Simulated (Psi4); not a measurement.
# OF2 (oxygen difluoride): TPSS/cc-pVTZ

What is the vertical singlet–triplet gap of OF2 (oxygen difluoride) at TPSS/cc-pVTZ? 

The calculation is run with Psi4 1.11.

2 further runs of the same task are left out: 2 set aside as unsound or not needed.

**What was measured.**

NIST CCCBDB quotes, for the gas: dipole moment 0.3 D.

The runs below are set against these values where they give the same quantity.

## (1) Starting point

The species is OF2 (3 atoms), meant as a singlet with charge 0. SMILES: `FOF`. Geometry: relaxed at PBE0-D4/def2-TZVP.

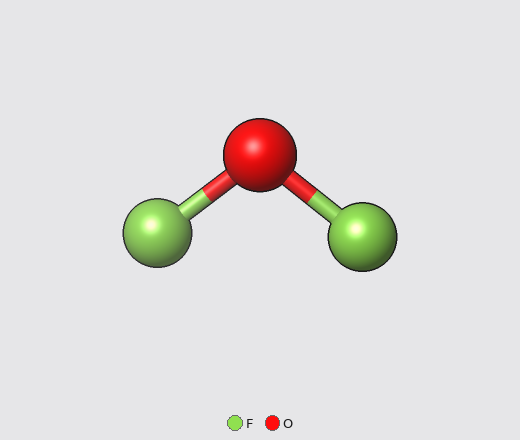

The structure, seen from a chosen angle (fluorine green, oxygen red).

## (2) The energy at TPSS/cc-pVTZ

File calc.in:

```
memory 2200 MB

molecule {
  F      0.953290    -0.339960     0.488270
  O      0.000520     0.563910     0.062040
  F     -0.953810    -0.223960    -0.550310
  symmetry c1
  no_reorient
  no_com
}

set {
  puream               true
  e_convergence        1e-09
  d_convergence        1e-08
  scf_type             pk
  dft_radial_points    99
  dft_spherical_points 590
}

E, wfn = energy('tpss/cc-pVTZ', return_wfn=True)
oeprop(wfn, 'DIPOLE', 'MULLIKEN_CHARGES', 'MAYER_INDICES', title='TPSS')
```

Launch:

```console
$ psi4 calc.in calc.out -n 1
```

calc.out:

```text
[...]
  Running in c1 symmetry.
[...]
  Nuclear repulsion =   74.899326329014301
[...]
  Multiplicity = 1
[...]
  Nalpha       = 13
  Nbeta        = 13
[...]
    Number of basis functions: 90
[...]
   @RKS iter   1:  -274.77778415591985   -2.66154e-01   3.66107e-03 ADIIS/DIIS
[...]
   @RKS iter  10:  -274.80356088930546   -4.06430e-11   6.81949e-09 DIIS
[...]
    Orbital Energies [Eh]
    ---------------------
    Doubly Occupied:
       1A    -24.485112     2A    -24.485109     3A    -19.093900
       4A     -1.272894     5A     -1.158669     6A     -0.874279
       7A     -0.576850     8A     -0.524225     9A     -0.491185
      10A     -0.398405    11A     -0.394228    12A     -0.384516
      13A     -0.274677
[...]
  @RKS Final Energy:  -274.80356088930546
   => Energetics <=
    Nuclear Repulsion Energy =             74.8993263290143005
    One-Electron Energy =                -530.5133670282541516
    Two-Electron Energy =                 210.1699065696608670
    DFT Exchange-Correlation Energy =     -29.3594267597264356
    Empirical Dispersion Energy =           0.0000000000000000
    VV10 Nonlocal Energy =                  0.0000000000000000
    Total Energy =                       -274.8035608893054587
[...]
 Multipole Moments:
 ------------------------------------------------------------------------------------
     Multipole            Electronic (a.u.)      Nuclear  (a.u.)        Total (a.u.)
 ------------------------------------------------------------------------------------
 L = 1.  Multiply by 2.5417464519 to convert [e a0] to [Debye]
 Dipole X            :          0.0010817           -0.0009827            0.0000990
 Dipole Y            :          1.1585643           -1.0658055            0.0927588
 Dipole Z            :          0.1274511           -0.1172386            0.0102125
 Magnitude           :                                                    0.0933194
[...]
  Mulliken Charges: (a.u.)
   Center  Symbol    Alpha    Beta     Spin     Total
       1     F     4.53175  4.53175  0.00000 -0.06349
       2     O     3.93650  3.93650  0.00000  0.12699
       3     F     4.53175  4.53175  0.00000 -0.06350
   Total alpha = 13.00000, Total beta = 13.00000, Total charge = -0.00000
  Mayer Bond Indices:
[...]
```

It took 52 s on 1 thread of Intel Xeon at 2.50GHz (Skylake/Cascade Lake), shared host; peak memory 1.3 GiB.

## (3) The triplet, same level

File input.json:

```json
{
 "schema_name": "qcschema_input",
 "schema_version": 1,
 "molecule": {
  "schema_name": "qcschema_molecule",
  "schema_version": 2,
  "symbols": ["F", "O", "F"],
  "geometry": [1.80145702, -0.64243129, 0.92269657, 0.00098266, 1.06563546, 0.11723861, -1.80243967, -0.42322306, -1.03993518],
  "molecular_charge": 0,
  "molecular_multiplicity": 3,
  "fix_symmetry": "c1"
 },
 "driver": "energy",
 "model": {
  "method": "tpss",
  "basis": "cc-pVTZ"
 },
 "keywords": {
  "reference": "uks",
  "puream": true,
  "e_convergence": 1e-09,
  "d_convergence": 1e-08,
  "scf_type": "pk",
  "dft_radial_points": 99,
  "dft_spherical_points": 590,
  "maxiter": 100,
  "scf_properties": ["WIBERG_LOWDIN_INDICES", "LOWDIN_CHARGES", "MULLIKEN_CHARGES"]
 }
}
```

Launch:

```console
$ psi4 --qcschema input.json -n 1 --memory 2200MB
```

stdout, shortened:

```text
[...]
  Running in c1 symmetry.
[...]
  Nuclear repulsion =   74.899326465637344
[...]
  Multiplicity = 3
[...]
  Nalpha       = 14
  Nbeta        = 12
[...]
    Number of basis functions: 90
[...]
   @UKS iter   1:  -274.65136019008349   -1.39730e-01   3.81509e-03 DIIS/ADIIS
[...]
   @UKS iter  12:  -274.68168630491118   -7.95808e-13   6.19793e-09 DIIS
[...]
   @S^2 Observed:                2.004986911E+00
[...]
  @UKS Final Energy:  -274.68168630491118
   => Energetics <=
    Nuclear Repulsion Energy =             74.8993264656373441
    One-Electron Energy =                -530.6437788256183694
    Two-Electron Energy =                 210.4718919688577898
    DFT Exchange-Correlation Energy =     -29.4091259137879106
    Empirical Dispersion Energy =           0.0000000000000000
    VV10 Nonlocal Energy =                  0.0000000000000000
    Total Energy =                       -274.6816863049111817
[...]
 Multipole Moments:
 ------------------------------------------------------------------------------------
     Multipole            Electronic (a.u.)      Nuclear  (a.u.)        Total (a.u.)
 ------------------------------------------------------------------------------------
 L = 1.  Multiply by 2.5417464519 to convert [e a0] to [Debye]
 Dipole X            :         -0.0125304            0.0256463            0.0131159
 Dipole Y            :         -0.2344770            0.4778271            0.2433501
 Dipole Z            :         -0.0000000            0.0000000           -0.0000000
 Magnitude           :                                                    0.2437033
[...]
  Mulliken Charges: (a.u.)
   Center  Symbol    Alpha    Beta     Spin     Total
       1     F     4.76344  4.33654  0.42689 -0.09998
       2     O     4.47305  3.32696  1.14609  0.19998
       3     F     4.76351  4.33649  0.42701 -0.10000
   Total alpha = 14.00000, Total beta = 12.00000, Total charge =  0.00000
  Lowdin Charges: (a.u.)
   Center  Symbol    Alpha    Beta     Spin     Total
       1     F     4.73528  4.29973  0.43555 -0.03500
       2     O     4.52937  3.40059  1.12878  0.07004
       3     F     4.73535  4.29968  0.43567 -0.03503
[...]
```

The result, in JSON:

```text
{
 "driver": "energy",
 "model": {
  "method": "tpss",
  "basis": "cc-pVTZ"
 },
 "success": true,
 "return_result": -274.6816863049112,
 "properties": {
  "calcinfo_nbasis": 90,
  "calcinfo_nmo": 90,
  "calcinfo_nalpha": 14,
  "calcinfo_nbeta": 12,
  "calcinfo_natom": 3,
  "nuclear_repulsion_energy": 74.89932646563734,
  "return_energy": -274.6816863049112,
  "scf_one_electron_energy": -530.6437788256184,
  "scf_two_electron_energy": 210.4718919688578,
  "scf_xc_energy": -29.40912591378791,
  "scf_dipole_moment": [0.013115856274737894, 0.24335006332935705, -2.7906653572202136e-15],
  "scf_total_energy": -274.6816863049112,
  "scf_iterations": 12
 }
}
```

Run time: 69 s. Hardware: 1 thread of Intel Xeon at 2.50GHz (Skylake/Cascade Lake), shared host; peak memory 1.3 GiB.

## (4) Results

At TPSS/cc-pVTZ:

```
                                        quantity          value
                           singlet: total energy  -274.80356 Eh
                          singlet: dipole moment         0.24 D
                            singlet: HOMO energy       -7.47 eV
                            singlet: LUMO energy       -3.20 eV
                          singlet: HOMO–LUMO gap        4.28 eV
                           triplet: total energy  -274.68169 Eh
                          triplet: dipole moment         0.62 D
     triplet: HOMO energy (highest over α and β)       -3.95 eV
                                   triplet: ⟨S²⟩          2.005
vertical energy of the triplet above the singlet       3.316 eV
```

At this shape the triplet lies 3.32 eV (320 kJ/mol) above the singlet. Mulliken charges (singlet) run from -0.06 on F3 to +0.13 on O2; they depend strongly on the basis. At TPSS/cc-pVTZ: Experiment gives 0.30 D for the dipole moment (NIST CCCBDB), so the computed value is 0.06 D (21 %) too low. Mulliken charges (triplet) run from -0.10 on F3 to +0.20 on O2; they depend strongly on the basis.
